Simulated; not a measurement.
## S_i (6-fold void) in SrAl2S4 (Cccm): charge-transition levels and formation energies

Aim: at which Fermi levels does S_i (6-fold void) in SrAl2S4 (Cccm) change its charge? The model is a cell of 56 host atoms with 1 S put in.

Calculated with an electronic-structure code; place-levels on PBEsol runs: charge-transition levels and formation energies with image-charge correction and potential alignment at the atomic sites.

## 1. The starting structure

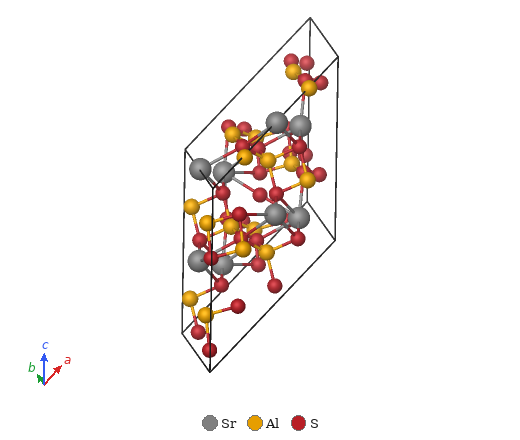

The cell as given, slightly off an axis (strontium grey, aluminium orange, sulfur red). Bonds to atoms that aren't drawn are left out.

The cell holds 57 atoms: 8 Sr, 16 Al and 33 S. Cell: a = 14.695 Å, b = 11.978 Å, c = 11.937 Å, α = 75.8°, β = 52.2°, γ = 52.0°. It derives from SrAl2S4 (space group Cccm). Nearest the centre at fractional (0.111, 0.111, 0.889): S57 at 0.00 Å, S30 at 2.94 Å, S27 at 2.94 Å, Sr3 at 2.97 Å, Sr2 at 2.97 Å, S46 at 3.04 Å, S45 at 3.04 Å, S44 at 3.21 Å.

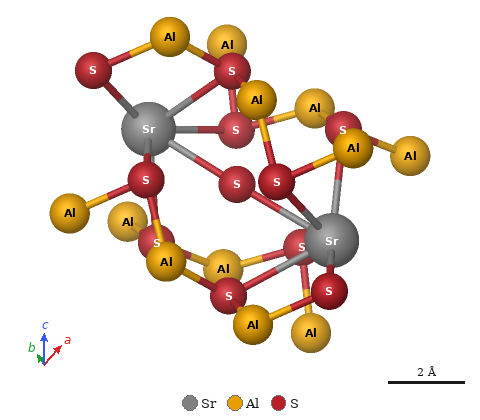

The atoms within 5 Å of the centre.

Screening for the image-charge correction: ε∞ = (5.15, 4.65, 4.64), ε0 = (9.32, 8.46, 7.92), from a response run on this crystal (DFPT, PBEsol) at that run's own cell.

The cell's shortest repeat is 11.8 Å.

## 2. The runs of each charge state

A transition level is the Fermi level at which two charge states cost the same, so each charge needs its own total energy, at its own relaxed structure.

Random displacements of about 0.05 Å break the site symmetry at the start, so that the relaxation can reach a distorted minimum if there is one. Forces are taken at one point at (¼, ¼, ¼). The cell holds 2 electrons more than the neutral one, with a uniform background that keeps it neutral on the whole.

The sampling was tested on the host first: at the k-points planned (1x1x1 shifted 0.25 0.25 0.25) its energy lies 0.001 eV an atom from the dense-mesh value, under the bound of 0.02 eV set for this test; that bounds the host's error, not the defect's.

One state's input; the others differ in charge, spin, start and seed, and in occupations where the table says so.

Contents of qm2.relax/input.yaml:

```yaml
crystal:
  lattice:
    - [0.0, 10.36681709, 10.41477452]
    - [5.91708563, 0.0, 10.41477452]
    - [5.91708563, 10.36681709, 0.0]
  atoms:
    - { symbol: Sr, position: [0.375, 0.875, 0.125] }
    - { symbol: Sr, position: [0.375, 0.875, 0.625] }
    - { symbol: Sr, position: [0.875, 0.375, 0.125] }
[... 5 atom lines left out ...]
    - { symbol: Al, position: [0.11860939, 0.88139061, 0.11981368] }
    - { symbol: Al, position: [0.11860939, 0.88139061, 0.61981368] }
    - { symbol: Al, position: [0.61860939, 0.38139061, 0.11981368] }
[... 2 atom lines left out ...]
    - { symbol: Al, position: [0.38139061, 0.61860939, 0.88018632] }
    - { symbol: Al, position: [0.88139061, 0.11860939, 0.38018632] }
    - { symbol: Al, position: [0.88139061, 0.11860939, 0.88018632] }
[... 1 atom line left out ...]
    - { symbol: Al, position: [0.36981368, 0.13018632, 0.86860939] }
[... 3 atom lines left out ...]
    - { symbol: Al, position: [0.13018632, 0.36981368, 0.63139061] }
[... 1 atom line left out ...]
    - { symbol: Al, position: [0.63018632, 0.86981368, 0.63139061] }
[... 2 atom lines left out ...]
    - { symbol: S, position: [0.82363615, 0.17636385, 0.09106717] }
[... 2 atom lines left out ...]
    - { symbol: S, position: [0.17636385, 0.82363615, 0.90893283] }
[... 3 atom lines left out ...]
    - { symbol: S, position: [0.34106717, 0.15893283, 0.57363615] }
[... 3 atom lines left out ...]
    - { symbol: S, position: [0.15893283, 0.34106717, 0.92636385] }
[... 3 atom lines left out ...]
    - { symbol: S, position: [0.41743096, 0.91743096, 0.83256904] }
[... 1 atom line left out ...]
    - { symbol: S, position: [0.91743096, 0.41743096, 0.83256904] }
    - { symbol: S, position: [0.08256904, 0.08256904, 0.16743096] }
    - { symbol: S, position: [0.08256904, 0.08256904, 0.66743096] }
[... 10 atom lines left out ...]
    - { symbol: S, position: [0.110877, 0.110877, 0.889123] }
  host:
    repeats: [1, 1, 1]
    atoms:
      - { symbol: Sr, position: [0.375, 0.875, 0.125] }
      - { symbol: Sr, position: [0.375, 0.875, 0.625] }
      # ... 54 more atoms of the perfect host
total_charge: -2
basis:
  ecutwfc: 420
  xc_grid: 2
hamiltonian:
  xc: pbesol
kpoints:
  mp_grid: { grid: [1, 1, 1], shift: [0.25, 0.25, 0.25] }
scf:
  occupations: { method: fixed }
  max_iter: 100
output:
  forces: true
  charged_corrections:
    epsilon: [5.15, 4.65, 4.64]
    static_epsilon: [9.32, 8.46, 7.92]
    defect_position: [0.110877, 0.110877, 0.889123]
relax:
  f_tol: 0.02
  max_steps: 80
  random_displacement: { amplitude: 0.05, seed: 674 }
checkpoint:
  write: "../qm2.relax.run"
  compress: false
  write_wavefunctions: true
  write_every: 100000
```

The run is started by

```bash
dft run input.yaml --threads 4 --pin off --max-ram 7536MiB --backend cpu --events-out ev --progress --plain --runs-dir out
```

Defect states can disperse in a cell of this size, so the energy is taken again at a 2×2×2 shifted mesh, on the relaxed structure.

The run of this state that the levels use, under PBEsol:

Contents of qm2.point/input.yaml:

```yaml
crystal:
  checkpoint: "../qm2.relax.run"
  host: checkpoint
total_charge: -2
basis:
  ecutwfc: 420
  xc_grid: 2
hamiltonian:
  xc: pbesol
kpoints:
  mp_grid: { grid: [2, 2, 2], shift: [0.5, 0.5, 0.5] }
scf:
  occupations: { method: fermi_dirac, width: 0.01 }
  max_iter: 100
output:
  forces: true
  eigenvalues: true
  charged_corrections:
    epsilon: [5.15, 4.65, 4.64]
    static_epsilon: [9.32, 8.46, 7.92]
    defect_position: [0.110877, 0.110877, 0.889123]
  eigenstates: { localisation: true }
  populations: true
  band_densities: [{ bands: [v1, v1] }, { bands: [c1, c1] }]
  write_density: true
  write_potential: true
  volumetric_format: npy
  elf: true
checkpoint:
  read: "../qm2.relax.run"
  write: "../qm2.point.run"
  compress: false
  write_wavefunctions: false
  write_every: 100000
```

Relaxations under PBEsol at one point at (¼, ¼, ¼); times on 4 threads of Arm Neoverse V1, shared host:

| charge | moment (μB) | occupations | outcome | steps | largest displacement against the far atoms (Å) | time |
| --- | --- | --- | --- | --- | --- | --- |
| −2 | 0 | fixed | converged | 12 | 0.68 | 1.9 min |
| −1 | 1 | fixed | converged | 7 | 0.31 | 3.3 min |
| 0 | 0 | fixed | converged | 33 | 2.04 | 5.5 min |
| +1 | 1 | fixed | converged | 14 | 1.32 | 6.4 min |

Single points under PBEsol at a 2×2×2 shifted mesh; times on 4 threads of Arm Neoverse V1, shared host:

| charge | moment (μB) | occupations | outcome | time |
| --- | --- | --- | --- | --- |
| −2 | 0 | fermi-dirac | converged | 80 s |
| −1 | 1 | fermi-dirac | converged | 3.5 min |
| 0 | 0 | fermi-dirac | converged | 78 s |
| +1 | 1 | fermi-dirac | converged | 2.5 min |

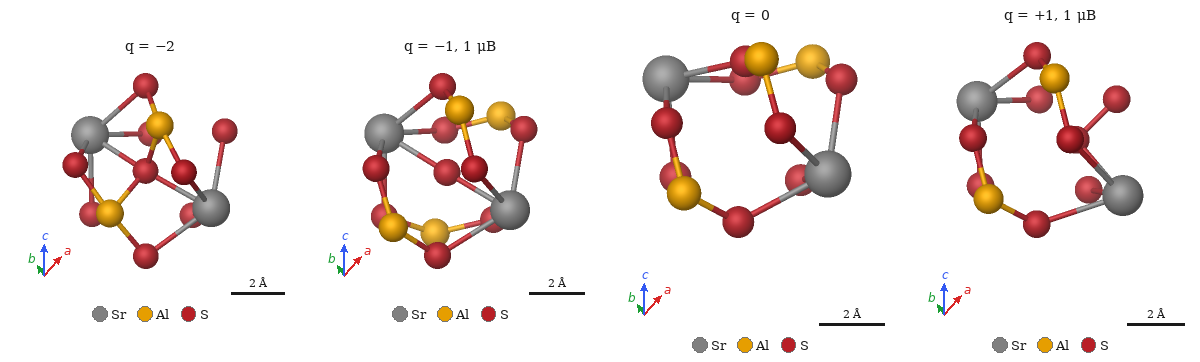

The structures near the centre after relaxation with PBEsol, by charge.

Distances (Å) from S57 to the nearest atoms after relaxation with PBEsol:

| charge | moment (μB) | 1. | 2. | 3. | 4. | 5. | 6. |
| --- | --- | --- | --- | --- | --- | --- | --- |
| −2 | 0 | Al 2.40 | Al 2.40 | Sr 2.90 | Sr 2.90 | S 3.02 | S 3.03 |
| −1 | 1 | Sr 2.79 | Sr 2.79 | S 3.20 | S 3.20 | S 3.22 | S 3.23 |
| 0 | 0 | S 2.09 | Al 2.25 | Sr 2.95 | Al 3.13 | S 3.13 | S 3.37 |
| +1 | 1 | S 2.06 | Sr 2.83 | S 2.90 | S 3.09 | Al 3.31 | S 3.38 |

## 3. Placing the levels, PBEsol

A charged cell interacts with its images and the background, and its potential has another zero than the host's. place-levels removes the first by a point-charge model, screened by the static dielectric constant since the ions have relaxed around the charge, and the second by comparing potentials at atoms far from the defect.

The host is a run of the defect-free crystal in the same cutoffs, grids and k-points, so that basis and sampling errors cancel in part in the differences. Its band edges come from a run of the primitive cell that searches the zone for them. The host is run in a cell of 28 atoms on a matching mesh. Chemical potentials are energies per atom of S (S12 rings, Pnnm, not the stable S8 form), run with the same functional and cutoff.

Contents of levels.point.yaml:

```yaml
host:
  run: host.point.run
  levels_from: { run: edges.point.run }
states: [qm2.point.run, qm1_M1.point.run, q0.point.run, qp1_M1.point.run]
geometry_from:
  qm2.point.run: qm2.relax.run
  qm1_M1.point.run: qm1_M1.relax.run
  q0.point.run: q0.relax.run
  qp1_M1.point.run: qp1_M1.relax.run
  host.point.run: host.relax.run
chemical_potentials:
  S:
    energy: -884.879081
    dataset: "<sha256 of the dataset>"
epsilon: [5.15, 4.65, 4.64]
static_epsilon: [9.32, 8.46, 7.92]
vertical:
  - { from: qm2.point.run, to: qm2.point_neutral.run }
  - { from: qm1_M1.point.run, to: qm1_M1.point_neutral.run }
  - { from: qp1_M1.point.run, to: qp1_M1.point_neutral.run }
```

The run is started by

```bash
dft place-levels levels.point.yaml -- --threads 4 --pin off --max-ram 7536MiB
```

Numbers of over 12 decimals in the logs are rounded to 6 here.

The log of the run:

```text
[... repeated set-up lines and file paths are left out, and long positions are rounded to six places ...]
(+1/0) 0.163 eV above the valence edge, 3.637 eV under the conduction edge
(0/-1) 2.807 eV above the valence edge, 0.993 eV under the conduction edge; not on the lower envelope
(-1/-2) 1.393 eV above the valence edge, 2.407 eV under the conduction edge; not on the lower envelope
(0/-2) 2.100 eV above the valence edge, 1.700 eV under the conduction edge: charges between them are lowest nowhere
formation energy of charge +1: +0.968 eV with the Fermi level at the valence edge
formation energy of charge 0: +1.131 eV with the Fermi level at the valence edge
formation energy of charge -1: +3.938 eV with the Fermi level at the valence edge
formation energy of charge -2: +5.331 eV with the Fermi level at the valence edge
vertical -2 to 0: no energy, since no alignment is typed
  the change from vertical[0].from (qm2.point.run) to vertical[0].to (qm2.point_neutral.run): by its potential at epsilon [5.15, 4.65, 4.64] it stands at 0.087 0.089 0.965, with an rms radius of about 4.0 Å (2.3 2.3 2.3 Å across the planes of the cell's [...]
vertical -1 to 0: no energy, since no alignment is typed
  the change from vertical[1].from (qm1_M1.point.run) to vertical[1].to (qm1_M1.point_neutral.run): by its potential at epsilon [5.15, 4.65, 4.64] it stands at 0.122 0.126 0.872, with an rms radius of about 2.6 Å (1.5 1.5 1.5 Å across the planes of the cell's [...]
vertical +1 to 0: no energy, since no alignment is typed
  the change from vertical[2].from (qp1_M1.point.run) to vertical[2].to (qp1_M1.point_neutral.run): by its potential at epsilon [5.15, 4.65, 4.64] it stands at 0.291 0.024 0.791, with an rms radius of about 2.0 Å (0.8 1.2 1.4 Å across the planes of the cell's [...]
  edges by pbesol of host.levels_from (edges.point.run), its mesh sampled to repeats of 31.24 Å (the valence edge +0.086 eV and the conduction edge -0.172 eV from those of the host's own run), gap 3.800 eV; the host is sampled to repeats of 23.87 Å
  the defect's cells are sampled to repeats of 23.87 Å, like sampling
  charge +1: -65618.1249 eV with its correction of +0.345 eV, at epsilon [9.32, 8.46, 7.92], aligned at sites: +0.1218 eV, mean over 14 atomic sites at or beyond 5.92 Å from the defect at [0.1109, 0.1109, 0.8891], with +0.005637 for the charge's moments and [...]
  charge 0: +0.000 eV for its dipole among its images, +0.000 omitted
  charge -1: -65606.2711 eV with its correction of +0.044 eV, at epsilon [9.32, 8.46, 7.92], aligned at sites: +0.1791 eV, mean over 14 atomic sites at or beyond 5.92 Å from the defect at [0.1109, 0.1109, 0.8891], with -0.000183 for the charge's moments and [...]
  charge -2: -65600.4357 eV with its correction of +0.357 eV, at epsilon [9.32, 8.46, 7.92], aligned at sites: +0.2682 eV, mean over 14 atomic sites at or beyond 5.92 Å from the defect at [0.1109, 0.1109, 0.8891], with +0.004324 for the charge's moments and [...]
  of states[3] (qp1_M1.point.run): the far atoms show a dipole or second moment of the defect's charge, for which the correction takes or leaves out 0.067 eV: further moments aren't read, and the relaxed atoms' own pattern can pass for one, so compare a [...]
  of states[2] (q0.point.run): its alignment with the host at atomic sites is doubtful: a part of the defect, S at [0.0784, 0.0963, 0.2533], stands 4.04 Å off the defect's place or the host's site by it, at or past 3.53 Å (0.6 of the 5.92 Å from which on the [...]
  of states[1] (qm1_M1.point.run): its displacements don't fall off away from the defect: farther atoms stand 0.013 Å off the host's places. [...]
  of states[0] (qm2.point.run): it parts from the run at its places by a charge that spreads by about 2.3 Å along one vector (1.6 Å or more is wide), by its potential at epsilon [5.15, 4.65, 4.64], taken for that of held ions (one typed too small widens it), [...]
  of vertical[0].from (qm2.point.run): it parts from the run at its places by a charge that spreads by about 2.3 Å along one vector (1.6 Å or more is wide), by its potential at epsilon [5.15, 4.65, 4.64], taken for that of held ions (one typed too small [...]
  vertical[0].to (qm2.point_neutral.run): levels filled in part (TS 0.014 eV): its energy is of no whole electron's
  of vertical[1].from (qm1_M1.point.run): its displacements don't fall off away from the defect: farther atoms stand 0.013 Å off the host's places. [...]
  vertical[1].to (qm1_M1.point_neutral.run): levels filled in part (TS 0.019 eV): its energy is of no whole electron's
  of vertical[1].to (qm1_M1.point_neutral.run): its displacements don't fall off away from the defect: farther atoms stand 0.013 Å off the host's places. [...]
  of vertical[2].from (qp1_M1.point.run): its displacements don't fall off away from the defect: farther atoms stand 0.055 Å off the host's places. [...]
  of vertical[2].to (qp1_M1.point_neutral.run): its displacements don't fall off away from the defect: farther atoms stand 0.055 Å off the host's places. [...]
```

It took 0.42 s on 4 threads of Arm Neoverse V1, shared host.

(Continued in part 2 of 2.)

[Logs are printed without paths, hosts, clocks, repeated set-up lines and the standing remarks that a program may print on its own settings, such as how far it seeks lower states.]

[Hosts, paths, dates, database ids (printed as entryN), source tags and the programs' standing remarks are cut or masked in the printed files.]

[Where a table of states has a column of steps, it counts the stored structures, which are thinned; the runs took as many ionic steps or more.]

[A defect's name tells the site on which it was built; relaxed atoms can leave that site.]

[For some hosts the program warned that the k-mesh of the response run may be too coarse for force constants and the static dielectric constant; such warnings are not shown here.]
